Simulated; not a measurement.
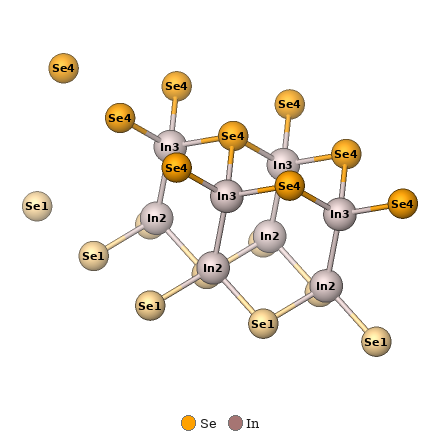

The system is F on a two-dimensional sheet of InSe (4 atoms of substrate and one adsorbate in a 1 × 1 cell); the picture shows it without the atoms that are moved over the map. F is moved over the surface cell; relaxed at each place: the height of the adsorbate's atoms; substrate rigid; the origin of the map has the adsorbate above Se4. Places are given modulo a cell vector. The map is drawn in real space over the plane of the surface. Grid: 9 × 9 points; 19 points were computed and 62 follow by symmetry. Energies: meV, counted from the lowest grid point. Energies and slopes of some neighbouring points disagree (a jump in structure or state, or too coarse a mesh). The magnetic moment jumps between some neighbouring points. With one adsorbate in each 1 × 1 cell, its nearest image is 4.0 Å away, so neighbouring adsorbates interact. Level of theory: DFT PBE+D3(BJ), scalar-relativistic, plane waves, PAW. Settings: cutoff 420 eV, k-mesh 9×9×1, gaussian smearing 0.05 eV, spin-polarised.

Range: position of F5 along the first surface vector from 0.000 to 0.889; position of F5 along the second surface vector from 0.000 to 0.889.

What landscape does the calculation give?

Answer. The lowest grid point is at (1/9, 3/9) of the cell vectors [nearest 1 Se at 1.92 Å]. The same energy is found at (1/9, 7/9) of the cell vectors [nearest 1 Se at 1.92 Å]; (6/9, 7/9) of the cell vectors [nearest 1 Se at 1.92 Å]. The highest grid point, a threefold hollow over a second-layer In atom, (6/9, 3/9) of the cell vectors, lies 371 meV above the lowest. At the lowest point the adsorbate has 1 Se at 1.92 Å as nearest neighbours, at the highest 1 In at 2.36 Å. Its relaxed height above the top atom is 1.51 Å at the lowest and 1.07 Å at the highest point.

```tsv
second ↓, first →	0/9	1/9	2/9	3/9	4/9	5/9	6/9	7/9	8/9
8/9	99	52	0	59	104	59	0	52	99
7/9	45	0	15	146	146	15	0	45	67
6/9	35	59	146	342	146	59	35	39	39
5/9	135	104	146	146	104	135	105	83	105
4/9	135	59	15	59	135	176	214	214	176
3/9	35	0	0	35	105	214	371	214	105
2/9	45	52	45	39	83	214	214	83	39
1/9	99	99	67	39	105	176	105	39	67
0/9	123	99	45	35	135	135	35	45	99
```

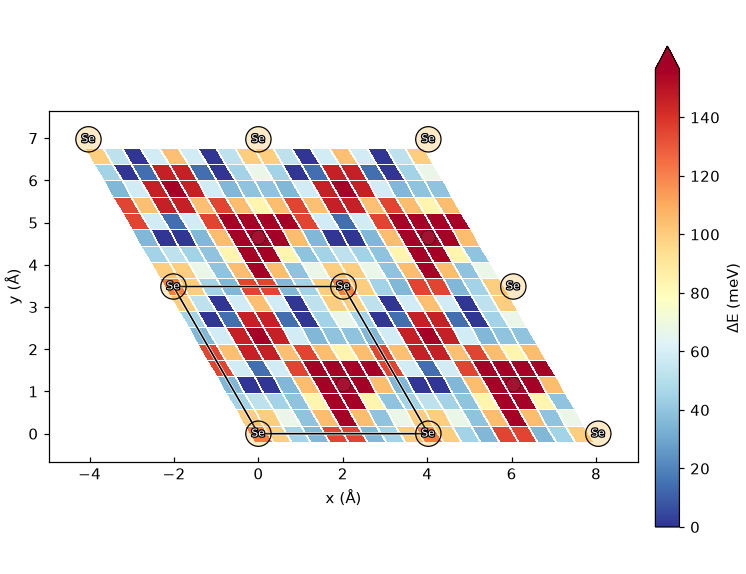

In the figure: one coloured cell a grid point, labelled circles for the atoms of the top layer and small ones for the second layer, the outline of one cell of the 2 × 2 shown, one colour for all values above the top of the scale.

Each point was launched as `dft run input.yaml --threads 2 --pin off --max-ram 6144MiB --backend cpu --events-out ev --progress --plain --runs-dir out`. Time for the 19 points that were run: 67 min on 2 threads of Arm Neoverse V2, on a shared host.

PAW datasets: the set soft_1.
